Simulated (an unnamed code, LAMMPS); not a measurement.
# Liquid (K,Cs)F at 1400 K (88 atoms): cost and accuracy of settings

Aim: see how far forces, energy, pressure and gap of liquid (K,Cs)F at 1400 K (88 atoms) move when the settings change, and what each change costs. A setting counts as converged where the r.m.s. difference of forces stays under 1 % of the r.m.s. force.

Calculated with the unnamed code; Kohn-Sham DFT, PBE, PAW (set soft_2), plane waves.

### Step 1. Starting point

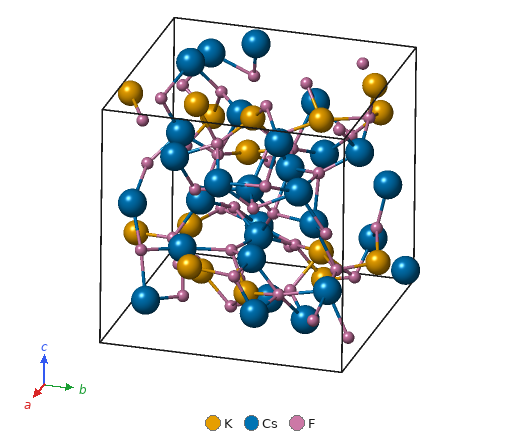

The cell as given, slightly off an axis (potassium orange, caesium blue, fluorine pink). Bonds to atoms that aren't drawn are left out. Some periodic images of atoms are drawn too.

The cell holds 88 atoms: 15 K, 29 Cs and 44 F. Its edges and angles: a = 14.875 Å, b = 14.875 Å, c = 14.875 Å, α = 90.0°, β = 90.0°, γ = 90.0°. 88 atoms (15 K, 29 Cs, 44 F) placed at random at 2.66 g/cm³, melted at 1800 K for 10 ps at fixed volume with the Lennard-Jones and Coulomb ion parameters for SPC/E (Joung and Cheatham, J. Phys. Chem. B 112, 9020 (2008)), full charges. Snapshot at the end of a hold of 20 ps at 1400 K and fixed volume.

What the set-up can't give: The network of bonds at the start is that of the classical potential that made the cell, and needn't be the one that DFT or experiment would give. The ion parameters were fitted for water, not for melts, so the starting structure of this cell may lie well off the real melt's. Only the Γ point is sampled, in a cell whose shortest periodic width is 15 Å. No spin–orbit coupling is included, so levels derived from the heavy atoms are approximate.

### Step 2. How the cell was made

A classical potential supplies the starting structure, since it reaches far longer times than DFT.

This step: classical MD, Lennard-Jones and Coulomb ion parameters for SPC/E (Joung and Cheatham, J. Phys. Chem. B 112, 9020 (2008)), full charges (LAMMPS 22 Jul 2025 - Update 4).

File in.lmp:

```
# melt-quench of K15Cs29F44
units metal
atom_style charge
boundary p p p
region box block 0 14.8753 0 14.8753 0 14.8753
create_box 3 box
mass 1 39.0983   # K
mass 2 132.9055   # Cs
mass 3 18.9984   # F
create_atoms 1 random 15 543025 NULL overlap 2.2 maxtry 2000
create_atoms 2 random 29 543032 NULL overlap 2.2 maxtry 2000
create_atoms 3 random 44 543039 NULL overlap 2.2 maxtry 2000
pair_style lj/cut/coul/long 9.0
pair_modify mix arithmetic tail yes
pair_coeff 1 1 0.018634 2.8384   # K
pair_coeff 2 2 0.003897 3.6010   # Cs
pair_coeff 3 3 0.000321 4.0215   # F
set type 1 charge 1
set type 2 charge 1
set type 3 charge -1
kspace_style pppm 1.0e-4
neigh_modify delay 0 every 1 check yes
thermo_style custom step time temp pe press density
thermo_modify norm yes
timestep 0.002
thermo 100
min_style cg
minimize 1e-4 1e-4 200 2000
reset_timestep 0
velocity all create 1800 543026 mom yes dist gaussian
fix lim all nve/limit 0.05
fix lan all langevin 1800 1800 0.2 543027 zero yes
thermo 500
run 1000 post no
# [... 10 lines left out ...]
compute msd all msd com yes
thermo 2500
fix md all nvt temp 1400 1400 0.2
run 10000 post no
print "== T1400: mean square displacement over the hold $(c_msd[4]:%.2f) A^2"
unfix md
uncompute msd
write_dump all custom T1400.dump id type xs ys zs modify sort id
```

Run with:

```sh
$ lmp -in in.lmp -log none -nocite
```

Numbers of over 12 decimals in the logs are rounded to 6 here.

The program printed:

```text
LAMMPS (22 Jul 2025 - Update 4)
Created orthogonal box = (0 0 0) to (14.8753 14.8753 14.8753)
Created 15 atoms
Created 29 atoms
Created 44 atoms
PPPM initialization ...
  G vector (1/distance) = 0.30758031
  grid = 10 10 10
  estimated relative force accuracy = 7.2197648e-05
   Step          Time           Temp          PotEng         Press         Density
         0   0              0             -0.95614469     85257.931      2.6620197
        97   0.194          0             -3.9124743     -7140.3961      2.6620197
97 steps with 88 atoms
Minimization stats:
  Stopping criterion = energy tolerance
[... 18 lines left out ...]
5000 steps with 88 atoms
   Step          Time           Temp          PotEng         Press         Density
[... 5 lines left out ...]
2500 steps with 88 atoms
   Step          Time           Temp          PotEng         Press         Density
[... 2 lines left out ...]
     12500   25             1398.5069     -3.6852879      3577.9047      2.6620197
     15000   30             1327.071      -3.6680586      735.73519      2.6620197
     17500   35             1457.4843     -3.6905459      1806.0656      2.6620197
     18500   37             1341.8015     -3.7060523     -4448.2626      2.6620197
10000 steps with 88 atoms
== T1400: mean square displacement over the hold 106.51 A^2
```

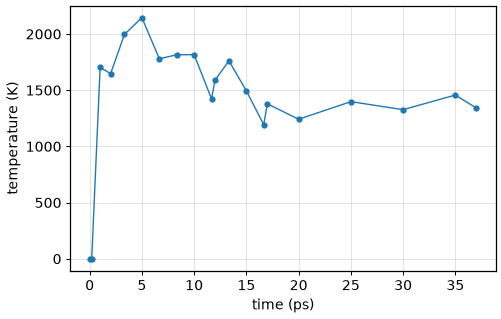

Temperature against time.

### Step 3. Plane-wave single point

The first run fixes the reference, at a cutoff of 420 eV.

File input.yaml:

```yaml
crystal:
  lattice:
    - [14.8753, 0.0, 0.0]
    - [0.0, 14.8753, 0.0]
    - [0.0, 0.0, 14.8753]
  atoms:
    - { symbol: K, position: [0.18027, 0.90917, 0.77952] }
    - { symbol: K, position: [0.26255, 0.14991, 0.23164] }
    - { symbol: K, position: [0.62139, 0.51034, 0.87964] }
    - { symbol: K, position: [0.68266, 0.50848, 0.15193] }
    - { symbol: K, position: [0.54095, 0.2811, 0.16186] }
    - { symbol: K, position: [0.97665, 0.35978, 0.36237] }
    - { symbol: K, position: [0.42656, 0.74164, 0.25741] }
    - { symbol: K, position: [0.39405, 0.94673, 0.98458] }
    - { symbol: K, position: [0.71396, 0.03152, 0.96126] }
    - { symbol: K, position: [0.4976, 0.99757, 0.27328] }
    - { symbol: K, position: [0.23381, 0.37795, 0.56261] }
    - { symbol: K, position: [0.78793, 0.32622, 0.98047] }
    - { symbol: K, position: [0.42061, 0.73427, 0.81994] }
    - { symbol: K, position: [0.16209, 0.20946, 0.66646] }
    - { symbol: K, position: [0.25064, 0.70166, 0.06416] }
    - { symbol: Cs, position: [0.79241, 0.75236, 0.65958] }
    - { symbol: Cs, position: [0.00883, 0.96871, 0.04301] }
    - { symbol: Cs, position: [0.13672, 0.37868, 0.9898] }
    - { symbol: Cs, position: [0.10868, 0.65768, 0.54124] }
    - { symbol: Cs, position: [0.88911, 0.45006, 0.69894] }
    - { symbol: Cs, position: [0.4335, 0.61165, 0.60263] }
    - { symbol: Cs, position: [0.77957, 0.87264, 0.24771] }
    - { symbol: Cs, position: [0.18904, 0.41511, 0.23486] }
    - { symbol: Cs, position: [0.29421, 0.9749, 0.52314] }
    - { symbol: Cs, position: [0.41962, 0.40241, 0.80328] }
    - { symbol: Cs, position: [0.48597, 0.25818, 0.4412] }
    - { symbol: Cs, position: [0.70354, 0.24886, 0.32154] }
    - { symbol: Cs, position: [0.46167, 0.16572, 0.70982] }
    - { symbol: Cs, position: [0.07231, 0.17411, 0.89864] }
    - { symbol: Cs, position: [0.77585, 0.23486, 0.73959] }
    - { symbol: Cs, position: [0.44045, 0.48652, 0.29954] }
    - { symbol: Cs, position: [0.64016, 0.74128, 0.0513] }
    - { symbol: Cs, position: [0.93084, 0.61573, 0.17685] }
    - { symbol: Cs, position: [0.75469, 0.55102, 0.33445] }
    - { symbol: Cs, position: [0.3351, 0.16751, 0.96201] }
    - { symbol: Cs, position: [0.74292, 0.05282, 0.50395] }
    - { symbol: Cs, position: [0.62861, 0.50441, 0.57716] }
    - { symbol: Cs, position: [0.90228, 0.15803, 0.1638] }
    - { symbol: Cs, position: [0.52719, 0.92574, 0.74752] }
    - { symbol: Cs, position: [0.91188, 0.70446, 0.91299] }
    - { symbol: Cs, position: [0.4077, 0.52243, 0.02345] }
    - { symbol: Cs, position: [0.61515, 0.7654, 0.45562] }
    - { symbol: Cs, position: [0.17666, 0.88199, 0.2361] }
    - { symbol: Cs, position: [0.17095, 0.63702, 0.78473] }
    - { symbol: F, position: [0.31645, 0.84886, 0.11962] }
    - { symbol: F, position: [0.82913, 0.975, 0.0787] }
    - { symbol: F, position: [0.9936, 0.87759, 0.20406] }
    - { symbol: F, position: [0.71796, 0.59452, 0.97901] }
    - { symbol: F, position: [0.31466, 0.64082, 0.92378] }
    - { symbol: F, position: [0.54429, 0.16353, 0.29028] }
    - { symbol: F, position: [0.16142, 0.14321, 0.03747] }
    - { symbol: F, position: [0.42153, 0.15226, 0.12882] }
    - { symbol: F, position: [0.93737, 0.65807, 0.72957] }
    - { symbol: F, position: [0.29435, 0.14098, 0.58451] }
    - { symbol: F, position: [0.77454, 0.86311, 0.48835] }
    - { symbol: F, position: [0.0878, 0.42571, 0.47023] }
    - { symbol: F, position: [0.40747, 0.30502, 0.61248] }
    - { symbol: F, position: [0.93801, 0.5333, 0.32794] }
    - { symbol: F, position: [0.07403, 0.80241, 0.93439] }
    - { symbol: F, position: [0.08081, 0.22668, 0.24257] }
    - { symbol: F, position: [0.31998, 0.34901, 0.35645] }
    - { symbol: F, position: [0.33325, 0.90687, 0.81862] }
    - { symbol: F, position: [0.7358, 0.39871, 0.79949] }
    - { symbol: F, position: [0.32508, 0.94029, 0.34558] }
    - { symbol: F, position: [0.51075, 0.64042, 0.1138] }
    - { symbol: F, position: [0.27542, 0.27835, 0.82538] }
    - { symbol: F, position: [0.63285, 0.87163, 0.88014] }
    - { symbol: F, position: [0.88415, 0.13282, 0.92489] }
    - { symbol: F, position: [0.3021, 0.36844, 0.04325] }
    - { symbol: F, position: [0.59562, 0.85447, 0.26186] }
    - { symbol: F, position: [0.25468, 0.56738, 0.61027] }
    - { symbol: F, position: [0.57072, 0.4133, 0.03932] }
    - { symbol: F, position: [0.82722, 0.11515, 0.34405] }
    - { symbol: F, position: [0.05601, 0.50325, 0.10519] }
    - { symbol: F, position: [0.68843, 0.29489, 0.57185] }
    - { symbol: F, position: [0.62421, 0.42859, 0.3032] }
    - { symbol: F, position: [0.55704, 0.05861, 0.60232] }
    - { symbol: F, position: [0.51944, 0.10127, 0.87106] }
    - { symbol: F, position: [0.75576, 0.66459, 0.19426] }
    - { symbol: F, position: [0.1495, 0.78052, 0.65304] }
    - { symbol: F, position: [0.09367, 0.06461, 0.75492] }
    - { symbol: F, position: [0.51046, 0.56086, 0.76065] }
    - { symbol: F, position: [0.80362, 0.56977, 0.57144] }
    - { symbol: F, position: [0.53492, 0.57418, 0.44383] }
    - { symbol: F, position: [0.06869, 0.3517, 0.82184] }
    - { symbol: F, position: [0.30649, 0.59873, 0.2224] }
    - { symbol: F, position: [0.75631, 0.26924, 0.13876] }
    - { symbol: F, position: [0.57407, 0.77191, 0.65788] }
kpoints:
  mp_grid: { grid: [1, 1, 1] }
hamiltonian:
  xc: pbe
scf:
  occupations: { method: fixed }
output:
  forces: true
  stress: true
  populations: true
  dos:
    method: { smearing: { sigma: 0.1 } }
    de: 0.1
    projected: { site_lists: { Cs: [Cs], F: [F], K: [K] } }
  eigenvalues: true
  write_density: true
  write_potential: true
  volumetric_format: npy
```

Run with:

```sh
$ dft run input.yaml --threads 8 --pin off --max-ram 15872MiB --backend cpu --events-out ev --progress --plain --runs-dir out
```

The program printed:

```text
Engine: dft, aarch64-unknown-linux-gnu
Pseudopotentials: kind: paw
Pseudopotential: K, paw, valence charge 9, recommended cutoff 420 eV (normal), K.paw
Pseudopotential: Cs, paw, valence charge 9, recommended cutoff 420 eV (normal), Cs.paw
Pseudopotential: F, paw, valence charge 7, recommended cutoff 420 eV (normal), F.paw
[... 5 lines on functional and potentials left out ...]
Crystal: 88 atoms, lattice volume = 3291.525 Å³
Basis set: ecut = 420 eV, 64229 PW (Γ), exchange–correlation on 200×200×200 points (8 copies of the dense FFT grid, shifted against one another)
Bands: 440, of which v1, the nominal top of the filled ones, is band 352 counted from 1 (351 counted from 0)
Symmetry: 1 space group operations
Space group: P1 (ITA 1), of the structure as read, at distance tolerance 1.5e-4 Å
k-points: 1
[... 7 lines on functional and potentials left out ...]
Initial density: superposition of atomic densities (neutral atoms: chi_scale 0, normalization atom), corrected by the library's trained network
Initial wavefunctions: pseudopotential atomic-orbital guess
Functional: x = pbe(κ = 0.804, μ = 0.219515), c = pbe(β = 0.066725)
SCF iter   1: F=—  HF=-223176.226292 eV  |F-HF|=—  |Δ(HF+E_count)|=         —  Δρ=1.44e-3  dr2=1.44e-1  ethr=1.77e-3  ⟨swp⟩=6.0  Hψ=1384  notcnv=0  defer=86
preconditioner: auto → Resta (q_TF=auto, 2.110 Å⁻¹)  ε∞=2.9  [insulator: Δε(μ)=3.066 eV  Ē_g=10.707 eV  n_scr=484 (ndim 8)  ℏωp=14.9 eV  f_vac=0.320  ε∞_Penn≈2.9]
SCF iter   2: F=—  HF=-223176.228079 eV  |F-HF|=—  |Δ(HF+E_count)|=   1.79e-3  Δρ=8.78e-4  dr2=4.45e-2  ethr=2.05e-5  ⟨swp⟩=2.0  Hψ=845  notcnv=0  defer=86
SCF iter   3: F=—  HF=-223176.222736 eV  |F-HF|=—  |Δ(HF+E_count)|=   5.34e-3  Δρ=4.83e-4  dr2=1.75e-2  ethr=6.32e-6  ⟨swp⟩=3.0  Hψ=698  notcnv=0  defer=86
SCF iter   4: F=—  HF=-223176.218603 eV  |F-HF|=—  |Δ(HF+E_count)|=   4.13e-3  Δρ=1.77e-4  dr2=1.73e-3  ethr=2.49e-6  ⟨swp⟩=2.0  Hψ=620  notcnv=0  defer=86
SCF iter   5: F=—  HF=-223176.218258 eV  |F-HF|=—  |Δ(HF+E_count)|=   3.45e-4  Δρ=1.10e-4  dr2=3.86e-4  ethr=2.46e-7  ⟨swp⟩=2.0  Hψ=657  notcnv=0  defer=86
SCF iter   6: F=—  HF=-223176.218200 eV  |F-HF|=—  |Δ(HF+E_count)|=   5.80e-5  Δρ=7.05e-5  dr2=1.17e-4  ethr=5.49e-8  ⟨swp⟩=2.0  Hψ=696  notcnv=0  defer=86
SCF iter   7: F=—  HF=-223176.218181 eV  |F-HF|=—  |Δ(HF+E_count)|=   1.93e-5  Δρ=1.10e-5  dr2=7.26e-6  ethr=1.67e-8  ⟨swp⟩=2.0  Hψ=694  notcnv=0  defer=82
SCF iter   8: F=—  HF=-223176.213988 eV  |F-HF|=—  |Δ(HF+E_count)|=   4.19e-3  Δρ=1.01e-5  dr2=2.54e-6  ethr=1.03e-9  ⟨swp⟩=2.0  Hψ=789  notcnv=0  defer=82
SCF iter   9: F=—  HF=-223176.213988 eV  |F-HF|=—  |Δ(HF+E_count)|=   2.93e-7  Δρ=3.41e-6  dr2=3.59e-7  ethr=3.61e-10  ⟨swp⟩=2.0  Hψ=693  notcnv=0  defer=82
SCF iter  10: F=-223176.213988 eV  HF=-223176.213988 eV  |F-HF|=2.74e-9  |Δ(HF+E_count)|=   4.55e-8  Δρ=7.91e-7  dr2=3.54e-8  ethr=1.42e-11  ⟨swp⟩=24.0  Hψ=4271  notcnv=0
SCF 1 converged in 10 iterations: F = -223176.213988 eV  dr2 = 3.54e-8
  greatest PAW one-centre occupation: 0.987 electrons in one spin orbital (limit 2), on the K atom at site 2 (counted from 0), in its partial waves of l = 0
WARN: The output density's exchange-correlation potential varies sharply where the density is thin. Do not read a vacuum level from v_tot or v_xc, or from such a field of the output density. On a cell that repeats whose density bears no net charge and no dipole along the vacuum's axis use v_es (v_loc + v_h of the components); [...]
SCF converged after 10 iterations
Free energy (F): -223176.213988 eV
Harris-Foulkes:  -223176.213988 eV  (|F-HF|=2.74e-9)
Internal energy: -223176.213988 eV  (E = F + TS)
E sigma→0 (E₀):  -223176.213988 eV
Fermi energy:    0.674866 eV
--- Per-component energies (eV) ---
  E_band       = -5739.465779
  E_kinetic    = 17036.462025
  E_local      = -63382.061480  (includes V_loc(G=0)·N_el)
  E_nonlocal   = 4284.536652
  E_hartree    = 25469.734343
  E_xc         = -10642.954309
  E_vxc        = -10701.721606  (∫ρ·V_xc dr)
  E_paw        = -167465.887808  (= ΣΔE_a)
  E_vpaw       = -3916.248395  (= ΣTr[D̂ρ^β])
  E_aug_tail   = 0.090125  (compensation charges beyond the density's cutoff)
  E_ewald      = -28476.133536
  E_smearing   = -0.000000  (= −TS)
  E_closure    = -0.000000  (closes the sum)
  Σ components = -223176.213988   (vs F -223176.213988, Δ=0.00e0)
--- Forces (eV/Å), atoms counted from 1 ---
  atom   1  K     -1.07621718     0.10082320    -0.19065357
  atom   2  K     -0.20672536     0.47492289    -0.39036420
  atom   3  K      0.35622794    -0.19437775     0.08807803
  atom   4  K     -0.86901409    -0.13456842    -1.37856553
  atom   5  K     -0.28968836    -0.23324384    -0.50534482
  atom   6  K      0.47857339     0.27608955     0.08729814
  atom   7  K     -0.01350376    -0.09204704    -0.66718560
  atom   8  K     -0.01966285    -0.06081153    -0.04188033
  atom   9  K      0.23588771    -0.24080394    -0.09230741
  atom  10  K     -0.19250645     0.30291592    -0.12011951
  atom  11  K      0.33150766     0.47400343    -0.59806667
  atom  12  K     -0.13278898    -0.14130273     0.05615788
  atom  13  K      0.11843572    -0.15862472     0.07019769
  atom  14  K      0.18933631    -0.56799600     0.79162845
[...]
atom  87  F     -0.17841633     0.43996185    -0.31316544
  atom  88  F     -0.25148071    -0.44943279    -0.44830829
  max |Σ_I F_I| component: 4.88e-5 eV/Å
--- Stress (GPa, compression-positive) ---
       -0.549860      -0.087033       0.140099
       -0.087033      -0.561790       0.140567
        0.140099       0.140567      -0.245831
  P = ⅓ Tr σ = -0.4525 GPa (-4.525 kbar)
--- Band table (eV) ---
  k-point 0: bands = ["-29.0904", "-28.9965", "-28.9370", "-28.7014", [... 424 levels ...], "7.4816", "7.4883", "7.5538", "7.5639", "7.5727", "7.5753", "7.5984", "7.6236", "7.6392", "7.6687", "7.6746", "7.7169"]
--- Löwdin populations: 88 sites ---
  site symbol       q [e]
     0      K      8.1395
     1      K      8.1482
     2      K      8.1573
[...]
87      F      7.7936
  spilling = 0.006765 (of n_electrons = 704.000000)
```

The job ended after 69 s (8 threads of Arm Neoverse N1, shared host; peak memory 4.1 GiB).

Reading the cycles: dr2 is the Hartree energy of the density residual (eV), the measure of convergence; HF is the Harris–Foulkes estimate of the energy, which meets the free energy F at convergence.

The program notes that the exchange-correlation potential is rough where the density is thin.

Read from the output:

| Quantity | Value |
| --- | --- |
| free energy | -223176.2140 eV |
| free energy per atom | -2536.0933 eV/atom |
| SCF cycles | 10 |
| pressure | -0.4525 GPa |
| r.m.s. force component | 0.3924 eV/Å |
| longest force | 1.916 eV/Å |
| Fermi energy | 0.6749 eV |
| gap (highest filled to lowest empty level) | 3.108 eV |
| spilling of the projection | 0.006765 |

The r.m.s. force component of 0.39 eV/Å and the pressure of -0.45 GPa set the scale for the differences below.

### Step 4. Functional LDA

LDA has no gradient correction and tends to overbind.

This step: Kohn-Sham DFT, LDA, PAW (set soft_2), plane waves (unnamed code).

input.yaml, the sections that differ from step 3:

```yaml
hamiltonian:
  xc: lda
output:
  forces: true
  stress: true
  populations: intrinsic
  dos:
    method: { smearing: { sigma: 0.08 } }
    de: 0.1
    projected: { site_lists: { Cs: [Cs], F: [F], K: [K] } }
  eigenvalues: true
# crystal, kpoints, scf: as in step 3
```

The program printed:

```text
[...]
Crystal: 88 atoms, lattice volume = 3291.525 Å³
Basis set: ecut = 420 eV, 64229 PW (Γ)
Bands: 440, of which v1, the nominal top of the filled ones, is band 352 counted from 1 (351 counted from 0)
Symmetry: 1 space group operations
[...]
k-points: 1
[...]
SCF iter   1: F=—  HF=-217095.373749 eV  |F-HF|=—  |Δ(HF+E_count)|=         —  Δρ=1.03e-2  dr2=2.90e0  ethr=1.77e-3  ⟨swp⟩=5.0  Hψ=1380  notcnv=0  defer=86
[...]
SCF iter  10: F=—  HF=-217094.655531 eV  |F-HF|=—  |Δ(HF+E_count)|=   1.61e-6  Δρ=4.46e-6  dr2=4.61e-7  ethr=1.03e-10  ⟨swp⟩=2.0  Hψ=693  notcnv=0  defer=82
SCF iter  11: F=-217094.655531 eV  HF=-217094.655531 eV  |F-HF|=8.27e-8  |Δ(HF+E_count)|=   6.04e-8  Δρ=6.18e-7  dr2=2.31e-8  ethr=1.42e-11  ⟨swp⟩=19.0  Hψ=3266  notcnv=0
SCF 1 converged in 11 iterations: F = -217094.655531 eV  dr2 = 2.31e-8
[...]
SCF converged after 11 iterations
Free energy (F): -217094.655531 eV
[...]
Internal energy: -217094.655531 eV  (E = F + TS)
E sigma→0 (E₀):  -217094.655531 eV
Fermi energy:    0.287436 eV
[...]
Σ components = -217094.655531   (vs F -217094.655531, Δ=0.00e0)
--- Forces (eV/Å), atoms counted from 1 ---
  atom   1  K     -0.89102505     0.09608983    -0.20489285
  atom   2  K     -0.19049215     0.52768206    -0.50513981
  atom   3  K      0.38848578    -0.17335341     0.13067779
  atom   4  K     -0.89523838    -0.01791989    -1.22709431
[...]
atom  88  F     -0.26482584    -0.34946957    -0.45417459
  max |Σ_I F_I| component: 4.77e-4 eV/Å
--- Stress (GPa, compression-positive) ---
       -2.486747      -0.045091       0.063098
       -0.045091      -2.407710       0.185536
        0.063098       0.185536      -2.189287
  P = ⅓ Tr σ = -2.3612 GPa (-23.612 kbar)
--- Band table (eV) ---
[...]
--- intrinsic populations: 88 sites ---
  site symbol       q [e]
     0      K      8.1441
     1      K      8.1528
     2      K      8.1638
[...]
87      F      7.8932
  spilling = -0.000000 (of n_electrons = 704.000000)
```

The job ended after 76 s (8 threads; peak memory 3.8 GiB; 8.3 min of CPU time).

Forces differ from the reference by 117 meV/Å r.m.s., 30 % of their size; the pressure by -1.9 GPa and the gap by -0.085 eV.

[end of part 1 of 3]

[Logs are printed without paths, hosts, clocks, repeated set-up lines and the standing remarks that a program may print on its own settings, such as how far it seeks lower states.]

[Hosts, paths, dates, database ids (printed as entryN), source tags and the programs' standing remarks are cut or masked in the printed files.]
